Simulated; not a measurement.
# YbCu4Ni: single-point calculation

YbCu4Ni (6 atoms in the cell), computed with DFT, r2SCAN, plane waves, PAW, no spin polarisation.

The structure derives from a Materials Project entry. Figures and captions count atoms from 1; the log counts them from 0 in places.

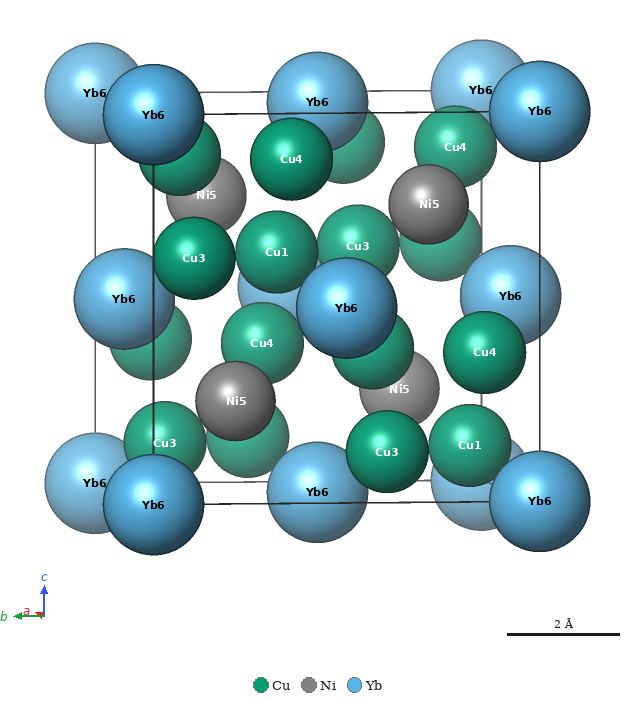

*The structure (spheres-only view of the cell 4 times as large as that of the calculation, set on its symmetry axes, seen at an oblique angle; atoms are numbered from 1 in the order of the input). An atom can appear more than once, as a periodic image.*

**Summary**

| quantity | value |
| --- | --- |
| outcome | converged |
| space group (tolerance 0.01 Å) | F-43m (216) |
| electrons treated | 118 |
| free energy | −46176.4773 eV |
| Fermi energy | 15.734 eV |
| gap on the k-point mesh | none (metallic) |
| pressure | −4.71 GPa |
| largest force (length of the vector) | 0.020 eV/Å |
| hardware | 8 threads of Arm Neoverse N1, 24 GiB of memory available, shared host |
| wall time | 18 s (CPU time 2.3 min) |
| peak memory | 0.9 GiB |

**Remarks**

Settings chosen away from the usual ones: scf.lower_state_search set to standard; hamiltonian.xc set to r2scan (from pbe); basis.ecutwfc removed. The run has no spin polarisation, so a magnetic state may lie lower.

**Input file**
```yaml
crystal:
  lattice:
    - [0.0, 3.4994980396, 3.4994980396]
    - [3.4994980396, 0.0, 3.4994980396]
    - [3.4994980396, 3.4994980396, 0.0]
  atoms:
    - { symbol: Cu, position: [0.623945904, 0.1281622879, 0.623945904] }
    - { symbol: Cu, position: [0.623945904, 0.623945904, 0.1281622879] }
    - { symbol: Cu, position: [0.623945904, 0.623945904, 0.623945904] }
    - { symbol: Cu, position: [0.1281622879, 0.623945904, 0.623945904] }
    - { symbol: Ni, position: [0.25, 0.25, 0.25] }
    - { symbol: Yb, position: [0.0, 0.0, 0.0] }
kpoints:
  mp_grid: { grid: [8, 8, 8] }
hamiltonian:
  xc: r2scan
scf:
  occupations: { method: gaussian, width: 0.05 }
  lower_state_search: standard
output:
  forces: true
  eigenvalues: true
  stress: true
```

Run as:
```bash
dft run input.yaml --threads 8 --pin off --max-ram 14336MiB --backend cpu --events-out ev --progress --plain --runs-dir out
```

**What the program printed**
```
Engine: dft, aarch64-unknown-linux-gnu
Pseudopotentials: kind: paw
Pseudopotential: Cu, paw, valence charge 19, recommended cutoff 500 eV (meta_gga), Cu.paw
Pseudopotential: Ni, paw, valence charge 18, recommended cutoff 500 eV (meta_gga), Ni.paw
Pseudopotential: Yb, paw, valence charge 24, recommended cutoff 500 eV (meta_gga), Yb.paw
Functional definition: r2SCAN
  parameter k0 = 0.174
  parameter k1 = 0.065
  parameter a1 = 4.9479
  exchange = r2scan_x(k0 = k0, k1 = k1, a1 = a1)
  correlation = r2scan_c
Crystal: 6 atoms, lattice volume = 85.713 Å³
Basis set: ecut = 500 eV, 2109 PW (Γ), exchange–correlation on 160×160×160 points (64 copies of the dense FFT grid, shifted against one another)
Bands: 71, of which v1, the nominal top of the filled ones, is band 59 counted from 1 (58 counted from 0)
Symmetry: 24 space group operations
Space group: F-43m (ITA 216), of the structure as read, at distance tolerance 4.4e-5 Å
k-points: 29 of 512 (time reversal used)
Non-local potential: Cu, projectors of the file, l = 0: 3, l = 1: 2, l = 2: 3, l = 3: 1
Non-local potential: Ni, projectors of the file, l = 0: 3, l = 1: 2, l = 2: 3, l = 3: 1
Non-local potential: Yb, projectors of the file, l = 0: 3, l = 1: 2, l = 2: 2, l = 3: 3
PAW form: soft (Blöchl's): semilocal exchange-correlation on the pseudo side does not see the compensation charge
PAW frozen core: Cu, regenerated for the run's functional (the file was generated under x = pbe(κ = 0.804, μ = 0.2195149727645171), c = pbe(β = 0.06672455060314922))
PAW frozen core: Ni, regenerated for the run's functional (the file was generated under x = pbe(κ = 0.804, μ = 0.2195149727645171), c = pbe(β = 0.06672455060314922))
PAW frozen core: Yb, regenerated for the run's functional (the file was generated under x = pbe(κ = 0.804, μ = 0.2195149727645171), c = pbe(β = 0.06672455060314922))
PAW one-centre angular grid: Cu, 590 points (default); XC on 160 Gauss nodes
PAW one-centre angular grid: Ni, 590 points (default); XC on 160 Gauss nodes
PAW one-centre angular grid: Yb, 2702 points (default); XC on 160 Gauss nodes
Initial density: superposition of atomic densities (neutral atoms: chi_scale 0, normalization atom), corrected by the library's trained network
Initial wavefunctions: pseudopotential atomic-orbital guess
Functional: x = r2scan, c = r2scan; τ floored in thin density (d = 2e-4 eV/Å³)
SCF iter   1: F=-46174.861190 eV  HF=-46176.595547 eV  |F-HF|=1.73e0  |Δ(HF+E_count)|=         —  Δρ=4.89e-2  dr2=1.42e0  dr2_τ=5.85e-2  ethr=1.77e-3  ⟨swp⟩=5.1  Hψ=8901  notcnv=0
preconditioner: auto → Resta (q_TF=auto, 2.878 Å⁻¹)  ε∞=13.9  [insulator: Δε(μ)=0.097 eV  Ē_g=9.729 eV  σ=0.050 eV  W_gap=0.75  n_scr=26 (ndim 8)  ℏωp=35.0 eV  f_vac=0.000  D(μ)=2.32/eV (n_scr^D=14)  ε∞_Penn≈13.9]
SCF iter   2: F=-46005.611049 eV  HF=-46180.952808 eV  |F-HF|=1.75e2  |Δ(HF+E_count)|=    4.36e0  Δρ=3.92e-1  dr2=1.31e2  dr2_τ=6.07e-2  ethr=1.20e-3  ⟨swp⟩=4.1  Hψ=4272  notcnv=0  defer=147  recentre
preconditioner: auto → Kerker (q_TF=auto, 2.878 Å⁻¹)  [metal: Δε(μ)=0.001 eV  Ē_g=9.553 eV  σ=0.050 eV  W_gap=0.02  n_scr=26 (ndim 8)  ℏωp=35.0 eV  f_vac=0.000  D(μ)=79.02/eV (n_scr^D=3118)]
SCF iter   3: F=-46175.020848 eV  HF=-46176.638890 eV  |F-HF|=1.62e0  |Δ(HF+E_count)|=    4.31e0  Δρ=4.17e-2  dr2=1.13e0  dr2_τ=1.90e-2  ethr=1.20e-3  ⟨swp⟩=3.6  Hψ=4455  notcnv=0  defer=127
SCF iter   4: F=-46175.904575 eV  HF=-46176.537131 eV  |F-HF|=6.33e-1  |Δ(HF+E_count)|=   1.02e-1  Δρ=2.70e-2  dr2=4.92e-1  dr2_τ=2.74e-3  ethr=9.59e-4  ⟨swp⟩=2.7  Hψ=4263  notcnv=0  defer=114
automatic band count: iteration 4 solves 70 bands in place of 71: the levels show a gap, and the empty bands left out lie too high to hold charge; the band table lists the bands solved (type scf.n_extra_bands for more)
SCF iter   5: F=-46176.444190 eV  HF=-46176.482003 eV  |F-HF|=3.78e-2  |Δ(HF+E_count)|=   5.51e-2  Δρ=7.87e-3  dr2=4.32e-2  dr2_τ=2.44e-4  ethr=4.17e-4  ⟨swp⟩=3.0  Hψ=3285  notcnv=0  defer=60
automatic band count: iteration 5 solves 68 bands in place of 70: the levels show a gap, and the empty bands left out lie too high to hold charge; the band table lists the bands solved (type scf.n_extra_bands for more)
SCF iter   6: F=-46176.343530 eV  HF=-46176.480057 eV  |F-HF|=1.37e-1  |Δ(HF+E_count)|=   1.95e-3  Δρ=1.11e-2  dr2=1.06e-1  dr2_τ=3.64e-4  ethr=3.66e-5  ⟨swp⟩=5.7  Hψ=5130  notcnv=0  defer=119
automatic band count: iteration 6 solves 71 bands in place of 68: the levels no longer show a gap clear of their residuals, so the SCF keeps every band
SCF iter   7: F=-46176.472579 eV  HF=-46176.476323 eV  |F-HF|=3.74e-3  |Δ(HF+E_count)|=   3.73e-3  Δρ=3.11e-3  dr2=6.49e-3  dr2_τ=6.76e-5  ethr=3.66e-5  ⟨swp⟩=2.1  Hψ=2941  notcnv=0  defer=118
SCF iter   8: F=-46176.374926 eV  HF=-46176.480137 eV  |F-HF|=1.05e-1  |Δ(HF+E_count)|=   3.81e-3  Δρ=9.38e-3  dr2=8.08e-2  dr2_τ=6.02e-5  ethr=5.50e-6  ⟨swp⟩=2.1  Hψ=3834  notcnv=0  defer=118  recentre
SCF iter   9: F=-46176.472187 eV  HF=-46176.477375 eV  |F-HF|=5.19e-3  |Δ(HF+E_count)|=   2.76e-3  Δρ=1.92e-3  dr2=4.04e-3  dr2_τ=5.71e-6  ethr=5.50e-6  ⟨swp⟩=2.0  Hψ=2368  notcnv=0  defer=118
SCF iter  10: F=-46176.475656 eV  HF=-46176.477338 eV  |F-HF|=1.68e-3  |Δ(HF+E_count)|=   3.69e-5  Δρ=1.02e-3  dr2=1.25e-3  dr2_τ=6.28e-7  ethr=3.42e-6  ⟨swp⟩=1.0  Hψ=2030  notcnv=0  defer=118
SCF iter  11: F=-46176.476660 eV  HF=-46176.477288 eV  |F-HF|=6.27e-4  |Δ(HF+E_count)|=   5.00e-5  Δρ=8.28e-4  dr2=5.90e-4  dr2_τ=3.19e-6  ethr=1.06e-6  ⟨swp⟩=2.0  Hψ=3206  notcnv=0  defer=118
SCF iter  12: F=-46176.477254 eV  HF=-46176.477305 eV  |F-HF|=5.17e-5  |Δ(HF+E_count)|=   1.73e-5  Δρ=2.40e-4  dr2=4.82e-5  dr2_τ=3.96e-7  ethr=5.00e-7  ⟨swp⟩=1.8  Hψ=2445  notcnv=0  defer=118
SCF iter  13: F=-46176.477100 eV  HF=-46176.477306 eV  |F-HF|=2.06e-4  |Δ(HF+E_count)|=   3.03e-7  Δρ=4.08e-4  dr2=1.54e-4  dr2_τ=8.55e-8  ethr=4.08e-8  ⟨swp⟩=2.2  Hψ=3492  notcnv=0  defer=118
SCF iter  14: F=-46176.477269 eV  HF=-46176.477300 eV  |F-HF|=3.09e-5  |Δ(HF+E_count)|=   5.44e-6  Δρ=1.87e-4  dr2=3.04e-5  dr2_τ=1.00e-7  ethr=4.08e-8  ⟨swp⟩=2.0  Hψ=2241  notcnv=0  defer=118
SCF iter  15: F=-46176.477283 eV  HF=-46176.477300 eV  |F-HF|=1.63e-5  |Δ(HF+E_count)|=   3.87e-7  Δρ=1.26e-4  dr2=1.48e-5  dr2_τ=1.30e-8  ethr=2.58e-8  ⟨swp⟩=1.1  Hψ=1919  notcnv=0  defer=118
SCF iter  16: F=-46176.477297 eV  HF=-46176.477299 eV  |F-HF|=2.22e-6  |Δ(HF+E_count)|=   4.84e-7  Δρ=5.63e-5  dr2=2.30e-6  dr2_τ=8.16e-9  ethr=1.25e-8  ⟨swp⟩=1.2  Hψ=1930  notcnv=0  defer=118
SCF iter  17: F=-46176.477299 eV  HF=-46176.477299 eV  |F-HF|=1.15e-7  |Δ(HF+E_count)|=   5.02e-8  Δρ=1.28e-5  dr2=1.14e-7  dr2_τ=6.49e-10  ethr=1.95e-9  ⟨swp⟩=1.5  Hψ=2240  notcnv=0  defer=118
SCF iter  18: F=-46176.477299 eV  HF=-46176.477299 eV  |F-HF|=1.76e-7  |Δ(HF+E_count)|=   3.70e-9  Δρ=1.32e-5  dr2=1.48e-7  dr2_τ=2.74e-10  ethr=8.47e-11  ⟨swp⟩=10.6  Hψ=10469  notcnv=0
SCF iter  19: F=-46176.477299 eV  HF=-46176.477299 eV  |F-HF|=1.58e-8  |Δ(HF+E_count)|=   4.55e-9  Δρ=4.18e-6  dr2=1.44e-8  dr2_τ=6.91e-11  ethr=8.47e-11  ⟨swp⟩=3.0  Hψ=7178  notcnv=0
SCF 1 converged in 19 iterations: F = -46176.477299 eV  dr2 = 1.44e-8
  greatest PAW one-centre occupation: 1.002 electrons in one spin orbital (limit 2), on the Ni atom at site 4 (counted from 0), in its partial waves of l = 1
```

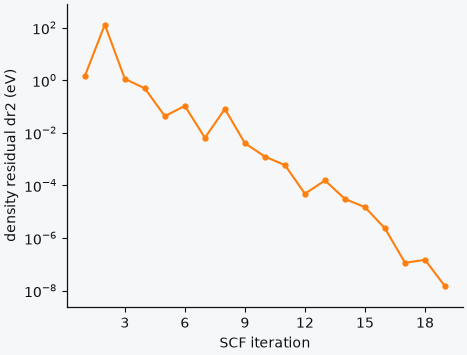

*Convergence of the self-consistent field: density residual dr2 against the SCF iteration.*

The residual falls unevenly and jumps up by a factor of two or more 4 times on the way down.

```
SCF converged after 19 iterations
Free energy (F): -46176.477299 eV
Harris-Foulkes:  -46176.477299 eV  (|F-HF|=1.58e-8)
Internal energy: -46176.472092 eV  (E = F + TS)
E sigma→0 (E₀):  -46176.474696 eV
Entropy (-TS):   -0.005207 eV (-0.868 meV/atom)
Fermi energy:    15.734270 eV
--- Per-component energies (eV) ---
  E_band       = -1831.435682
  E_kinetic    = 1845.312268
  E_local      = -26042.037175  (includes V_loc(G=0)·N_el)
  E_nonlocal   = 2753.964476
  E_hartree    = 11399.102904
  E_xc         = -576.220502
  E_vxc        = -847.415597  (∫ρ·V_xc dr)
  E_paw        = -15715.310158  (= ΣΔE_a)
  E_vpaw       = -2398.727211  (= ΣTr[D̂ρ^β])
  E_aug_tail   = 0.000879  (compensation charges beyond the density's cutoff)
  E_vtau       = 59.259254  (kinetic-family band-sum trace: ∫τ·v_τ [+ j·A + Jᵃ·Aᵃ] dr)
  E_ewald      = -19840.629491
  E_core_change = -0.655294  (= ΣΔE_core)
  E_smearing   = -0.005207  (= −TS)
  E_closure    = 0.000000  (closes the sum)
  Σ components = -46176.477299   (vs F -46176.477299, Δ=0.00e0)
--- Forces (eV/Å), atoms counted from 1 ---
  atom   1  Cu     0.01178091    -0.01178091     0.01178091
  atom   2  Cu     0.01178091     0.01178091    -0.01178091
  atom   3  Cu    -0.01178091    -0.01178091    -0.01178091
  atom   4  Cu    -0.01178091     0.01178091     0.01178091
  atom   5  Ni    -0.00000000    -0.00000000    -0.00000000
  atom   6  Yb    -0.00000000     0.00000000    -0.00000000
  max |Σ_I F_I| component: 2.03e-16 eV/Å
--- Stress (GPa, compression-positive) ---
       -4.707311       0.000000       0.000000
        0.000000      -4.707311      -0.000000
        0.000000      -0.000000      -4.707311
  P = ⅓ Tr σ = -4.7073 GPa (-47.073 kbar)
--- Band table (eV; the first three rows and the last of 29) ---
  k-point 0: bands = ["-100.8590", "-100.8441", "-100.8441", "-100.8441", "-90.0719", "-56.7863", "-56.7016", "-56.7016", "-56.7016", "-56.6675", "-56.6675", "-56.6295", "-56.6295", "-56.6295", "-56.6219", "-56.6219", "-56.6219", "-49.0121", "-49.0121", "-49.0121", "-36.9753", "-8.6784", "-8.6784", "-8.6784", "7.1158", "10.6614", "11.2078", "11.2078", "11.2078", "11.9156", "11.9156", "11.9156", "11.9254", "11.9254", "13.2669", "13.2669", "13.2669", "13.2792", "13.2792", "13.2792", "13.3113", "13.3113", "14.1246", "14.1246", "14.1246", "14.3583", "14.3583", "14.5865", "14.5865", "14.5865", "15.1203", "15.4148", "15.4148", "15.4148", "15.4791", "15.4791", "15.4791", "15.9190", "15.9660", "15.9660", "15.9660", "18.1913", "18.1913", "20.2229", "20.2229", "20.2229", "20.3356", "23.8780", "23.8780", "23.8780", "26.1444"]
  k-point 1: bands = ["-100.8585", "-100.8445", "-100.8441", "-100.8441", "-90.0720", "-56.7831", "-56.7014", "-56.7003", "-56.7003", "-56.6667", "-56.6667", "-56.6330", "-56.6302", "-56.6302", "-56.6233", "-56.6233", "-56.6219", "-49.0121", "-49.0121", "-49.0121", "-36.9752", "-8.6818", "-8.6787", "-8.6787", "7.2868", "10.7072", "11.2153", "11.2424", "11.2424", "11.8616", "11.9290", "11.9290", "11.9695", "11.9695", "13.1710", "13.1903", "13.1903", "13.2474", "13.2474", "13.2622", "13.2957", "13.2957", "13.8828", "13.8828", "14.1246", "14.3834", "14.4741", "14.4741", "14.6894", "14.6894", "14.8321", "15.3875", "15.4244", "15.4244", "15.4811", "15.4844", "15.4844", "15.5097", "16.0117", "16.0117", "16.3414", "18.1522", "18.1522", "20.2635", "20.4197", "20.4197", "20.9794", "23.2969", "23.6716", "23.6716", "26.1634"]
  k-point 2: bands = ["-100.8574", "-100.8457", "-100.8441", "-100.8441", "-90.0720", "-56.7746", "-56.7007", "-56.6971", "-56.6971", "-56.6642", "-56.6642", "-56.6423", "-56.6338", "-56.6338", "-56.6255", "-56.6255", "-56.6219", "-49.0121", "-49.0121", "-49.0121", "-36.9751", "-8.6901", "-8.6794", "-8.6794", "7.7797", "10.7692", "11.2627", "11.3347", "11.3347", "11.7137", "11.9731", "11.9731", "12.0980", "12.0980", "12.8781", "12.9812", "12.9812", "13.1071", "13.1071", "13.2509", "13.2896", "13.2896", "13.4264", "13.5643", "13.5643", "14.1245", "14.6424", "14.6424", "14.6643", "14.7961", "14.7961", "15.3369", "15.4403", "15.4403", "15.4688", "15.4861", "15.4912", "15.4912", "16.1498", "16.1498", "16.4389", "18.1494", "18.1494", "20.3352", "20.6267", "20.6267", "21.4479", "23.4891", "23.4891", "24.2221", "26.1739"]
  k-point 28: bands = ["-100.8524", "-100.8507", "-100.8441", "-100.8441", "-90.0720", "-56.7361", "-56.7271", "-56.6816", "-56.6801", "-56.6622", "-56.6577", "-56.6529", "-56.6502", "-56.6358", "-56.6344", "-56.6315", "-56.6313", "-49.0121", "-49.0121", "-49.0121", "-36.9748", "-8.6935", "-8.6914", "-8.6858", "10.1216", "10.2851", "11.1153", "11.5314", "11.8759", "11.9341", "11.9367", "12.0248", "12.0440", "12.1743", "12.3570", "12.3695", "12.5797", "12.6134", "12.7023", "12.7388", "13.0768", "13.0847", "13.1182", "13.1279", "13.5398", "13.5638", "14.1393", "14.2475", "14.9152", "14.9521", "14.9651", "14.9981", "15.2521", "15.4707", "15.4871", "15.4897", "15.5049", "15.5257", "15.5367", "15.5558", "17.7223", "18.7476", "19.0376", "19.3609", "20.4347", "21.5069", "23.1795", "24.2017", "24.9138", "25.2990", "25.7530"]
```
